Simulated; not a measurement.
# SrCo2P2: the structure under pressure

Aim: for SrCo2P2, follow the structure under pressure.

Computed with an electronic-structure code (DFT r2SCAN, scalar-relativistic, plane waves, PAW, unless a step's input says otherwise).

## (1) The starting structure

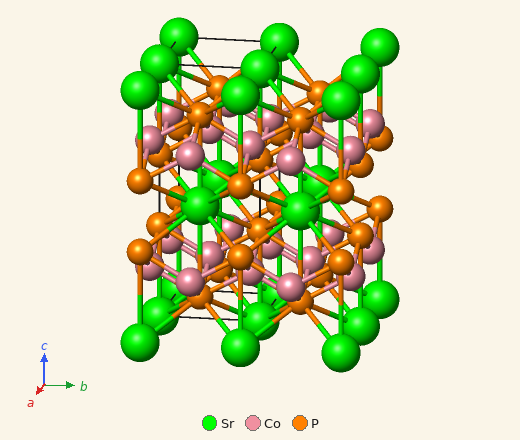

Start, viewed slightly off an axis; strontium green, cobalt pink, phosphorus orange. 2×2×1 cells are drawn. Atoms on the faces are drawn again on the opposite ones. The cell drawn here is the conventional one.

Coordinates:

```cif
data_structure
_symmetry_space_group_name_H-M 'I4/mmm'
_symmetry_Int_Tables_number 139
_cell_length_a 3.8126
_cell_length_b 3.8126
_cell_length_c 9.7442
_cell_angle_alpha 90.000
_cell_angle_beta 90.000
_cell_angle_gamma 90.000
_cell_volume 141.64
loop_
_atom_site_label
_atom_site_type_symbol
_atom_site_symmetry_multiplicity
_atom_site_Wyckoff_symbol
_atom_site_fract_x
_atom_site_fract_y
_atom_site_fract_z
_atom_site_occupancy
Sr1 Sr 2 a 0.00000 0.00000 0.00000 1
Co1 Co 4 d 0.00000 0.50000 0.25000 1
P1 P 4 e 0.00000 0.00000 0.35942 1
```

It is the end of an earlier run, which began from a cell of the Crystallography Open Database.

## (2) Relaxing cell and atoms: SrCo2P2, moments ++, 20 GPa

It takes the final geometry of an earlier run.

Contents of input.yaml:

```yaml
crystal:
  lattice:
    - [-1.906294679, 1.906294679, 4.8720785071]
    - [1.906294679, -1.906294679, 4.8720785071]
    - [1.906294679, 1.906294679, -4.8720785071]
  atoms:
    - { symbol: Sr, position: [0.0, 0.0, 0.0] }
    - { symbol: Co, position: [0.75, 0.25, 0.5], spin: 0.8 }
    - { symbol: Co, position: [0.25, 0.75, 0.5], spin: 0.8 }
    - { symbol: P, position: [0.3594155863, 0.3594155863, 0.0] }
    - { symbol: P, position: [0.6405844137, 0.6405844137, 0.0] }
magnetization:
  spin_polarized: true
scf:
  occupations: { method: gaussian, width: 0.05 }
output:
  forces: true
  stress: true
  populations: true
hamiltonian:
  xc: r2scan
relax:
  f_tol: 0.01
  cell: { stress_tol: 0.05, p_target: 20 }
kpoints:
  mp_grid: { grid: [12, 12, 12] }
```

The run is started by

```
> dft run input.yaml --threads 8 --pin off --max-ram 16384MiB --backend cpu --events-out ev --progress --plain --runs-dir out
```

Standard output:

```text
Warning: RAYON_NUM_THREADS=8 ignored (pool sized by the plan → 8); use --threads N
basis.fft_grid_basis auto: the FFT boxes are laid along the combinations [[1, 0, 1], [0, 1, 1], [0, 0, 1]] of the cell's own vectors, 3.813, 3.813 and 5.568 Å long. The dense box has 30×30×45 points. Along the cell's own vectors, as sized, it would have 45×45×45, 2.25 times as many. Of the 16 symmetry operations that the crystal satisfies within crystal.symmetry.tolerance (time reversal apart; of a slab, those that keep its plane) the dense box along the cell's own vectors carries 16, and the one as laid loses 12 of those. basis.fft_grid_basis: typed keeps the cell's own vectors: state it where this run's energies or levels are differenced outside the engine with another run's, or held beside a run that keeps those vectors.
Engine: dft, aarch64-unknown-linux-gnu
Pseudopotentials: kind: paw
Pseudopotential: Sr, paw, valence charge 10, recommended cutoff 500 eV (meta_gga), Sr.paw
Pseudopotential: Co, paw, valence charge 17, recommended cutoff 500 eV (meta_gga), Co.paw
Pseudopotential: P, paw, valence charge 5, recommended cutoff 500 eV (meta_gga), P.paw
Functional definition: r2SCAN
  parameter k0 = 0.174
  parameter k1 = 0.065
  parameter a1 = 4.9479
  exchange = r2scan_x(k0 = k0, k1 = k1, a1 = a1)
  correlation = r2scan_c
Crystal: 5 atoms, lattice volume = 70.820 Å³
Basis set: ecut = 500 eV, 1765 PW (Γ), FFT grids on a1+a3, a2+a3, a3, exchange–correlation on 120×120×180 points (64 copies of the dense FFT grid, shifted against one another)
Bands: 34, of which v1, the nominal top of the filled ones, is band 27 counted from 1 (26 counted from 0)
Symmetry: 16 space group operations
Space group: I4/mmm (ITA 139), of the structure as read, at distance tolerance 4.1e-5 Å
Magnetic group: BNS 139.531 (UNI 1191), of the structure as read, at distance tolerance 4.1e-5 Å
k-points: 163 of 1728
Non-local potential: Sr, projectors of the file, l = 0: 3, l = 1: 2, l = 2: 2
Non-local potential: Co, projectors of the file, l = 0: 3, l = 1: 2, l = 2: 3, l = 3: 1
Non-local potential: P, projectors of the file, l = 0: 2, l = 1: 2, l = 2: 2
PAW form: soft (Blöchl's): semilocal exchange-correlation on the pseudo side does not see the compensation charge
PAW frozen core: Sr, regenerated for the run's functional (the file was generated under x = pbe(κ = 0.804, μ = 0.2195149727645171), c = pbe(β = 0.06672455060314922))
PAW frozen core: Co, regenerated for the run's functional (the file was generated under x = pbe(κ = 0.804, μ = 0.2195149727645171), c = pbe(β = 0.06672455060314922))
PAW frozen core: P, regenerated for the run's functional (the file was generated under x = pbe(κ = 0.804, μ = 0.2195149727645171), c = pbe(β = 0.06672455060314922))
PAW one-centre angular grid: Sr, 302 points (default); XC on 160 Gauss nodes
PAW one-centre angular grid: Co, 590 points (default); XC on 160 Gauss nodes
PAW one-centre angular grid: P, 302 points (default); XC on 160 Gauss nodes
Initial density: superposition of atomic densities (chi_scale 0.1, normalization cell, long waves kept (reshape's long-wave potential 0.00 eV rms))
Starting moments: Σ|m| = 1.6 μB on 2 of 5 sites
Initial wavefunctions: pseudopotential atomic-orbital guess
Functional: x = r2scan, c = r2scan; τ floored in thin density (d = 2e-4 eV/Å³)
SCF iter   1: F=—  HF=-15342.021359 eV  |F-HF|=—  |Δ(HF+E_count)|=         —  Δρ=9.76e-2 (↑9.76e-2 ↓9.72e-2)  dr2=1.98e1  dr2_τ=9.28e-2  dr2_m=2.72e-2  M=1.282 μB ∫|m|=1.556 μB  β_m=1.00  ethr=3.10e-3  ⟨swp⟩=8.1  Hψ=57109  notcnv=0  defer=2
Mixer restart at iter 1: flushing history
preconditioner: auto → Kerker (q_TF=auto, 2.608 Å⁻¹)  [metal: Δε(μ)=0.002 eV  Ē_g=10.062 eV  σ=0.050 eV  W_gap=0.03  n_scr=24 (ndim 8)  ℏωp=26.5 eV  f_vac=0.000  D(μ)=7.15/eV (n_scr^D=102)]
spin=Collinear: Kerker preconditioning applied to the charge; magnetization (m = ρ↑ − ρ↓) channel mixes plain (no charge-response kernel on spin).
SCF iter   2: F=—  HF=-15335.946479 eV  |F-HF|=—  |Δ(HF+E_count)|=    6.07e0  Δρ=1.94e-2 (↑1.78e-2 ↓1.94e-2)  dr2=5.83e-1  dr2_τ=8.24e-2  dr2_m=7.49e-2  M=1.461 μB ∫|m|=1.719 μB  β_m=1.00  ethr=3.10e-3  ⟨swp⟩=3.2  Hψ=25785  notcnv=0  defer=645  κ⁻¹=1.0e0(r=1)
SCF iter   3: F=—  HF=-15337.215486 eV  |F-HF|=—  |Δ(HF+E_count)|=    1.27e0  Δρ=1.57e-2 (↑1.57e-2 ↓1.51e-2)  dr2=3.90e-1  dr2_τ=5.00e-3  dr2_m=2.22e-3  M=1.511 μB ∫|m|=1.742 μB  β_m=1.00  ethr=1.08e-3  ⟨swp⟩=2.2  Hψ=18177  notcnv=0  defer=680  κ⁻¹=1.5e-2(r=2)
SCF iter   4: F=—  HF=-15338.540924 eV  |F-HF|=—  |Δ(HF+E_count)|=    1.33e0  Δρ=1.35e-2 (↑1.35e-2 ↓1.30e-2)  dr2=3.72e-1  dr2_τ=1.75e-3  dr2_m=8.25e-4  M=1.519 μB ∫|m|=1.745 μB  β_m=1.00  ethr=7.23e-4  ⟨swp⟩=2.3  Hψ=16528  notcnv=0  defer=680  κ⁻¹=1.7e-3(r=3)
SCF iter   5: F=—  HF=-15339.834242 eV  |F-HF|=—  |Δ(HF+E_count)|=    1.29e0  Δρ=9.35e-3 (↑9.35e-3 ↓8.75e-3)  dr2=2.97e-1  dr2_τ=4.82e-4  dr2_m=4.90e-4  M=1.514 μB ∫|m|=1.738 μB  β_m=1.00  ethr=6.89e-4  ⟨swp⟩=2.9  Hψ=20470  notcnv=0  defer=688  κ⁻¹=5.5e-5(r=4)
SCF iter   6: F=—  HF=-15340.269617 eV  |F-HF|=—  |Δ(HF+E_count)|=         —  Δρ=5.91e-3 (↑3.61e-3 ↓5.91e-3)  dr2=3.59e-2  dr2_τ=5.84e-4  dr2_m=1.98e-3  M=1.475 μB ∫|m|=1.710 μB  β_m=1.00  ethr=5.51e-4  ⟨swp⟩=3.1  Hψ=20776  notcnv=0  defer=707
Mixer restart at iter 6: flushing history
SCF iter   7: F=—  HF=-15340.270318 eV  |F-HF|=—  |Δ(HF+E_count)|=   7.01e-4  Δρ=5.33e-3 (↑5.19e-3 ↓5.33e-3)  dr2=4.61e-2  dr2_τ=6.49e-4  dr2_m=2.55e-5  M=1.478 μB ∫|m|=1.711 μB  β_m=1.00  ethr=6.65e-5  ⟨swp⟩=2.3  Hψ=15543  notcnv=0  defer=713  κ⁻¹=1.0e0(r=1)
SCF iter   8: F=—  HF=-15340.271022 eV  |F-HF|=—  |Δ(HF+E_count)|=   7.04e-4  Δρ=5.82e-3 (↑5.66e-3 ↓5.82e-3)  dr2=5.39e-2  dr2_τ=7.26e-4  dr2_m=3.88e-5  M=1.477 μB ∫|m|=1.711 μB  β_m=1.00  ethr=6.65e-5  ⟨swp⟩=1.0  Hψ=11084  notcnv=0  defer=714  κ⁻¹=5.1e-2(r=2)
SCF iter   9: F=—  HF=-15340.257854 eV  |F-HF|=—  |Δ(HF+E_count)|=   1.32e-2  Δρ=8.44e-4 (↑7.85e-4 ↓8.44e-4)  dr2=7.17e-4  dr2_τ=2.28e-5  dr2_m=1.70e-5  M=1.478 μB ∫|m|=1.710 μB  β_m=1.00  ethr=6.65e-5  ⟨swp⟩=2.0  Hψ=21453  notcnv=0  defer=714  κ⁻¹=6.0e-5(r=3)
SCF iter  10: F=—  HF=-15340.258434 eV  |F-HF|=—  |Δ(HF+E_count)|=   5.79e-4  Δρ=9.40e-4 (↑8.43e-4 ↓9.40e-4)  dr2=1.09e-3  dr2_τ=1.98e-5  dr2_m=2.63e-6  M=1.476 μB ∫|m|=1.708 μB  β_m=1.00  ethr=1.33e-6  ⟨swp⟩=2.0  Hψ=15599  notcnv=0  defer=712  κ⁻¹=5.9e-5(r=4)
SCF iter  11: F=—  HF=-15340.259479 eV  |F-HF|=—  |Δ(HF+E_count)|=   1.05e-3  Δρ=7.04e-4 (↑6.40e-4 ↓7.04e-4)  dr2=1.00e-3  dr2_τ=7.75e-6  dr2_m=1.39e-6  M=1.475 μB ∫|m|=1.706 μB  β_m=1.00  ethr=1.33e-6  ⟨swp⟩=2.0  Hψ=20572  notcnv=0  defer=713  κ⁻¹=2.9e-5(r=5)
SCF iter  12: F=—  HF=-15340.259801 eV  |F-HF|=—  |Δ(HF+E_count)|=   3.22e-4  Δρ=2.39e-4 (↑2.08e-4 ↓2.39e-4)  dr2=2.38e-4  dr2_τ=1.20e-6  dr2_m=2.18e-6  M=1.474 μB ∫|m|=1.705 μB  β_m=1.00  ethr=1.33e-6  ⟨swp⟩=2.0  Hψ=13859  notcnv=0  defer=713  κ⁻¹=2.7e-5(r=6)
SCF iter  13: F=—  HF=-15340.259787 eV  |F-HF|=—  |Δ(HF+E_count)|=   1.41e-5  Δρ=1.35e-4 (↑1.35e-4 ↓1.20e-4)  dr2=3.59e-5  dr2_τ=3.44e-7  dr2_m=8.22e-7  M=1.474 μB ∫|m|=1.704 μB  β_m=1.00  ethr=4.42e-7  ⟨swp⟩=2.0  Hψ=15114  notcnv=0  defer=714  κ⁻¹=1.9e-5(r=7)
SCF iter  14: F=—  HF=-15340.259781 eV  |F-HF|=—  |Δ(HF+E_count)|=   5.83e-6  Δρ=4.02e-5 (↑4.02e-5 ↓3.83e-5)  dr2=3.61e-6  dr2_τ=9.79e-8  dr2_m=5.08e-8  M=1.473 μB ∫|m|=1.704 μB  β_m=1.00  ethr=6.65e-8  ⟨swp⟩=2.0  Hψ=15777  notcnv=0  defer=713  κ⁻¹=1.1e-5(r=8)
SCF iter  15: F=—  HF=-15340.259783 eV  |F-HF|=—  |Δ(HF+E_count)|=   1.56e-6  Δρ=7.90e-5 (↑7.21e-5 ↓7.90e-5)  dr2=1.25e-5  dr2_τ=2.87e-8  dr2_m=2.91e-8  M=1.473 μB ∫|m|=1.704 μB  β_m=1.00  ethr=6.69e-9  ⟨swp⟩=2.0  Hψ=19879  notcnv=0  defer=713  κ⁻¹=3.6e-6(r=8)
SCF iter  16: F=—  HF=-15340.259793 eV  |F-HF|=—  |Δ(HF+E_count)|=   1.01e-5  Δρ=8.36e-5 (↑8.36e-5 ↓7.84e-5)  dr2=1.26e-5  dr2_τ=4.84e-8  dr2_m=3.11e-8  M=1.473 μB ∫|m|=1.705 μB  β_m=1.00  ethr=6.69e-9  ⟨swp⟩=2.6  Hψ=20428  notcnv=0  defer=713  κ⁻¹=8.8e-7(r=8)
SCF iter  17: F=—  HF=-15340.259792 eV  |F-HF|=—  |Δ(HF+E_count)|=   5.16e-7  Δρ=7.24e-6 (↑6.78e-6 ↓7.24e-6)  dr2=4.91e-8  dr2_τ=3.12e-9  dr2_m=8.15e-10  M=1.473 μB ∫|m|=1.705 μB  β_m=1.00  ethr=6.69e-9  ⟨swp⟩=2.0  Hψ=19889  notcnv=0  defer=713  κ⁻¹=4.9e-5(r=8)
SCF iter  18: F=—  HF=-15340.259792 eV  |F-HF|=—  |Δ(HF+E_count)|=   1.71e-8  Δρ=5.55e-6 (↑5.55e-6 ↓4.93e-6)  dr2=3.08e-8  dr2_τ=1.32e-9  dr2_m=7.31e-10  M=1.473 μB ∫|m|=1.705 μB  β_m=1.00  ethr=9.09e-11  ⟨swp⟩=2.0  Hψ=16000  notcnv=0  defer=713  κ⁻¹=9.4e-6(r=8)
SCF iter  19: F=-15340.259792 eV  HF=-15340.259792 eV  |F-HF|=1.42e-8  |Δ(HF+E_count)|=   5.80e-8  Δρ=5.02e-6 (↑5.02e-6 ↓4.87e-6)  dr2=4.42e-8  dr2_τ=1.73e-10  dr2_m=7.60e-11  M=1.473 μB ∫|m|=1.705 μB  ethr=5.70e-11  ⟨swp⟩=2.5  Hψ=38951  notcnv=0
SCF 1 converged in 19 iterations: F = -15340.259792 eV  dr2 = 4.42e-8
relax step   1: F+E_penalty+E_count = -15340.25979237 eV  Δ(F+E_penalty+E_count) = +0.000e0 eV  max|allowed force component| = 1.211e-3 eV/Å  Δτ_max = 0.0000 Å  P = +12.798 GPa  Ω = 70.820 Å³  (19 SCF iters, dr2 threshold 1.00e-7 eV, accepted)
[... from here on, the SCF cycles and remarks between the steps are left out ...]
relax step   2: F+E_penalty+E_count = -15339.81858280 eV  Δ(F+E_penalty+E_count) = +4.412e-1 eV  max|allowed force component| = 1.238e-1 eV/Å  Δτ_max = 0.0491 Å  P = +22.239 GPa  Ω = 66.610 Å³  energy of the carried Pulay correction = +1.892e-3 eV  (13 SCF iters, dr2 threshold 5.00e-7 eV, accepted)
relax step   3: F+E_penalty+E_count = -15339.89775137 eV  Δ(F+E_penalty+E_count) = -7.917e-2 eV  max|allowed force component| = 1.141e-1 eV/Å  Δτ_max = 0.0051 Å  P = +20.463 GPa  Ω = 67.207 Å³  energy of the carried Pulay correction = +1.612e-3 eV  (11 SCF iters, dr2 threshold 5.00e-7 eV, accepted)
relax step   4: F+E_penalty+E_count = -15339.89917070 eV  Δ(F+E_penalty+E_count) = -1.419e-3 eV  max|allowed force component| = 8.306e-2 eV/Å  Δτ_max = 0.0042 Å  P = +20.151 GPa  Ω = 67.206 Å³  energy of the carried Pulay correction = +1.609e-3 eV  (9 SCF iters, dr2 threshold 5.00e-7 eV, accepted)
relax step   5: F+E_penalty+E_count = -15339.88394238 eV  Δ(F+E_penalty+E_count) = +1.523e-2 eV  max|allowed force component| = 2.430e-3 eV/Å  Δτ_max = 0.0098 Å  P = +19.973 GPa  Ω = 67.076 Å³  energy of the carried Pulay correction = +1.665e-3 eV  (9 SCF iters, dr2 threshold 4.31e-7 eV, accepted)
relax step   6: F+E_penalty+E_count = -15339.88405356 eV  Δ(F+E_penalty+E_count) = -1.112e-4 eV  max|allowed force component| = 4.327e-3 eV/Å  Δτ_max = 0.0001 Å  P = +19.986 GPa  Ω = 67.077 Å³  energy of the carried Pulay correction = +1.665e-3 eV  (10 SCF iters, dr2 threshold 9.58e-9 eV, accepted)
relax step   7: F+E_penalty+E_count = -15339.88265592 eV  Δ(F+E_penalty+E_count) = +1.398e-3 eV  max|allowed force component| = 4.627e-3 eV/Å  Δτ_max = 0.0000 Å  P = +19.967 GPa  Ω = 67.077 Å³  stress off target by 6.74e-2 GPa  SCF on the basis re-selected at this cell (its energy is not comparable with the rows above)  (17 SCF iters)
relax step   8: F+E_penalty+E_count = -15339.88118858 eV  Δ(F+E_penalty+E_count) = +1.467e-3 eV  max|allowed force component| = 6.675e-5 eV/Å  Δτ_max = 0.0001 Å  P = +19.999 GPa  Ω = 67.065 Å³  energy of the carried Pulay correction = +5.258e-6 eV  (7 SCF iters, dr2 threshold 1.14e-8 eV, accepted)
relax step   9: F+E_penalty+E_count = -15339.88118381 eV  Δ(F+E_penalty+E_count) = +4.776e-6 eV  max|allowed force component| = 7.639e-5 eV/Å  Δτ_max = 0.0000 Å  P = +20.000 GPa  Ω = 67.065 Å³  stress off target by 7.73e-4 GPa  SCF on the basis re-selected at this cell (its energy is not comparable with the rows above)  (16 SCF iters)
basis re-selected at this cell: Δ(F+E_penalty+E_count) = +4.776e-6 eV, ΔP = +0.000 GPa vs the last step (what re-selecting the basis moved, of the pressure what is left beyond the Pulay correction that the steps carried, after the strain that the cell walked since its last selection, with what the two solves' SCF thresholds leave and, on support functions, any second-order correction that the steps lacked; it is no measure of the basis error at this ecutwfc). This SCF's stress stands 7.73e-4 GPa from its target on what of the cell is left free (relax.cell.stress_tol is 5.00e-2 GPa) and its largest allowed force component is 7.64e-5 eV/Å (relax.f_tol is 1.00e-2 eV/Å): within both
SCF converged after 16 iterations
Stability not checked: this state was not tested for a lower state beside it, because the mixer in use, unlike msr1, does not test its closes by its own steps (another_mixer; see scf.mixing.algorithm and scf.lower_state_search)
Magnetization: 1.4615 μB (27.7307 up, 26.2693 down)
Absolute magnetization: 1.7113 μB (∫|ρ↑−ρ↓|, with the PAW one-centre terms)
Spin contamination: 0.0494 ħ² per cell (⟨S²⟩ above its minimum at these occupations)
Per-site moments (μB) at R_I (Å): [(0.009023083360003665, 1.2209118899057478), (0.7304444207587253, 0.8991081290814329), (0.7304444207587251, 0.8991081290814329), (0.011070038968238887, 0.8991081290814329), (0.011070038968238908, 0.8991081290814331)]
Free energy (F): -15339.881184 eV
Harris-Foulkes:  -15339.881184 eV  (|F-HF|=1.27e-11)
Internal energy: -15339.878266 eV  (E = F + TS)
E sigma→0 (E₀):  -15339.879725 eV
Entropy (-TS):   -0.002918 eV (-0.584 meV/atom)
Fermi energy:    15.529002 eV
--- Per-component energies (eV) ---
  E_band       = -586.764179
  E_kinetic    = 1325.453686
  E_local      = -8502.776203  (includes V_loc(G=0)·N_el)
  E_nonlocal   = 1186.910083
  E_hartree    = 3613.525382
  E_xc         = -606.551074
  E_vxc        = -783.815099  (∫ρ·V_xc dr)
  E_paw        = -6921.709496  (= ΣΔE_a)
  E_vpaw       = -1085.019751  (= ΣTr[D̂ρ^β])
  E_aug_tail   = 0.000075  (compensation charges beyond the density's cutoff)
  E_vtau       = 45.432807  (kinetic-family band-sum trace: ∫τ·v_τ [+ j·A + Jᵃ·Aᵃ] dr)
  E_ewald      = -5433.812586
  E_core_change = -0.918133  (= ΣΔE_core)
  E_smearing   = -0.002918  (= −TS)
  E_closure    = 0.000000  (closes the sum)
  Σ components = -15339.881184   (vs F -15339.881184, Δ=0.00e0)
--- Forces (eV/Å), atoms counted from 1 ---
  atom   1  Sr     0.00000000     0.00000000     0.00000000
  atom   2  Co     0.00000000     0.00000000     0.00000000
  atom   3  Co     0.00000000    -0.00000000     0.00000000
  atom   4  P     -0.00000000    -0.00000000     0.00007639
  atom   5  P     -0.00000000    -0.00000000    -0.00007639
  max |Σ_I F_I| component: 3.56e-17 eV/Å
--- Stress (GPa, compression-positive) ---
       19.999757      -0.000000       0.000000
       -0.000000      19.999757       0.000000
        0.000000      -0.000000      19.999227
  P = ⅓ Tr σ = 19.9996 GPa (199.996 kbar)
--- Band table (eV; the first three rows and the last of 326) ---
  k-point 0 ↑: bands = ["-83.5959", "-83.5818", "-45.6327", "-45.6327", "-45.5538", "-45.5538", "-45.2025", "-45.1849", "-19.9063", "-1.6879", "-1.4599", "-1.4599", "1.1272", "4.8350", "7.8805", "10.7132", "10.7132", "11.1562", "11.4912", "11.4912", "11.9238", "13.4204", "13.6318", "13.9854", "14.1809", "14.1809", "14.2122", "15.9046", "16.9295", "16.9295", "19.8531", "20.3165", "20.9817", "21.4418"]
[... 3 lines left out ...]
--- Relaxed structure (7 steps of the walk, 7 accepted, 2 SCFs on fresh bases) ---
  F+E_penalty+E_count = -15339.88118381 eV   max|allowed force component| = 7.639e-5 eV/Å   (the final SCF, on the basis selected at the relaxed cell)
  cell:  # Å, volume = 67.0652 Å³
    - [-1.8944806647894965, 1.8944806647894965, 4.6715047500146625]
    - [1.8944806647894965, -1.8944806647894965, 4.6715047500146625]
    - [1.8944806647894965, 1.8944806647894965, -4.6715047500146625]
  atoms:
    - { symbol: Sr, position: [-5.701037938096774e-19, -5.701037938096778e-19, -3.965823034280435e-34] }
    - { symbol: Co, position: [0.75, 0.25000000000000006, 0.5] }
    - { symbol: Co, position: [0.25000000000000006, 0.75, 0.5] }
    - { symbol: P, position: [0.3653684462999117, 0.3653684462999117, 1.581969911809003e-34] }
    - { symbol: P, position: [0.6346315537000883, 0.6346315537000883, 1.8982121104688706e-34] }
--- Löwdin populations: 5 sites ---
  site symbol       q [e]    m [muB]
     0     Sr      8.4055    -0.0059
     1     Co     16.7198     0.7019
     2     Co     16.7198     0.7019
     3      P      5.5301     0.0661
     4      P      5.5301     0.0661
  spilling = 0.020272 (of n_electrons = 54.000000)
```

Wall time 2.8 min (8 threads of Arm Neoverse V1, shared host); peak memory 1.2 GiB.

Relaxation path:

```csv
step,E - E(step 1) (eV/cell),largest force component (eV/Å),pressure (GPa),volume (Å³)
1,0.0000,0.0012,12.80,70.82
2,0.4412,0.1238,22.24,66.61
3,0.3620,0.1141,20.46,67.21
4,0.3606,0.0831,20.15,67.21
5,0.3759,0.0024,19.97,67.08
6,0.3757,0.0043,19.99,67.08
7,0.3771,0.0046,19.97,67.08
8,0.3786,0.0001,20.00,67.07
9,0.3786,0.0001,20.00,67.07
```

Step 1 is the start. Steps 7, 9 each repeat the geometry before them on a plane-wave basis chosen anew, so the energy can jump there without any move.

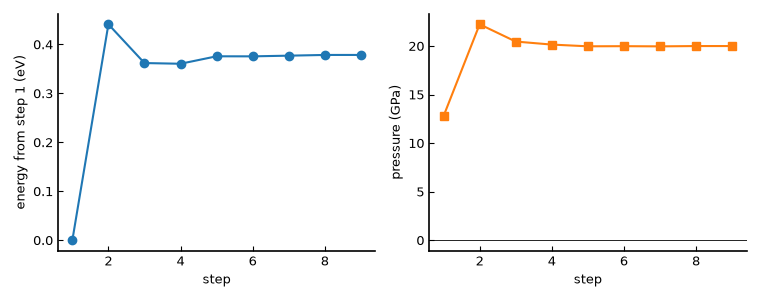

Energy and pressure along the relaxation.

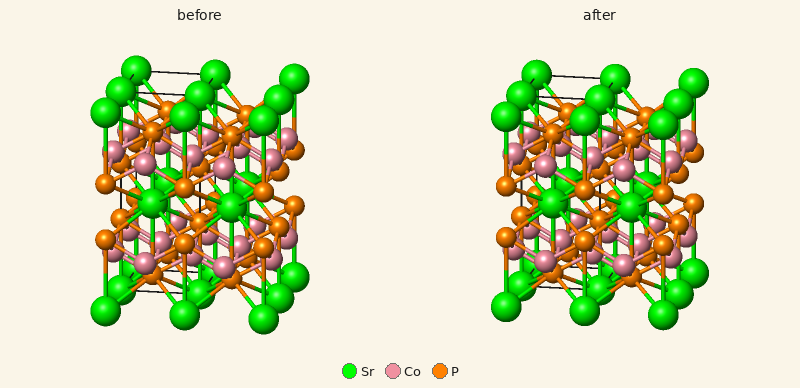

The structure before (left) and after (right) the relaxation, drawn at the same scale.

Lengths and angles in the start's conventional setting:

«Before» is this run's own start.

|  | before | after | change |
| --- | --- | --- | --- |
| a (Å) | 3.813 | 3.789 | -0.6 % |
| b (Å) | 3.813 | 3.789 | -0.6 % |
| c (Å) | 9.744 | 9.343 | -4.1 % |
| volume (Å³/atom) | 14.16 | 13.41 | -5.3 % |
| shortest distance (Å) | 2.184 | 2.180 | -0.2 % |
| space group (0.01 Å) | I4/mmm | I4/mmm | same |

The run keeps the 16 symmetry operations of the start, so it could not have lowered the symmetry.

Site by site:

```
atom  moment in the atom's sphere (μB)  Löwdin electrons
 Sr1                              0.01              8.41
 Co2                              0.73             16.72
 Co3                              0.73             16.72
  P4                              0.01              5.53
  P5                              0.01              5.53
```

The Löwdin counts miss 1.09 of the 54 electrons, which the atomic orbitals do not span, so they are no charges.

(Part 1 of 3 ends here.)
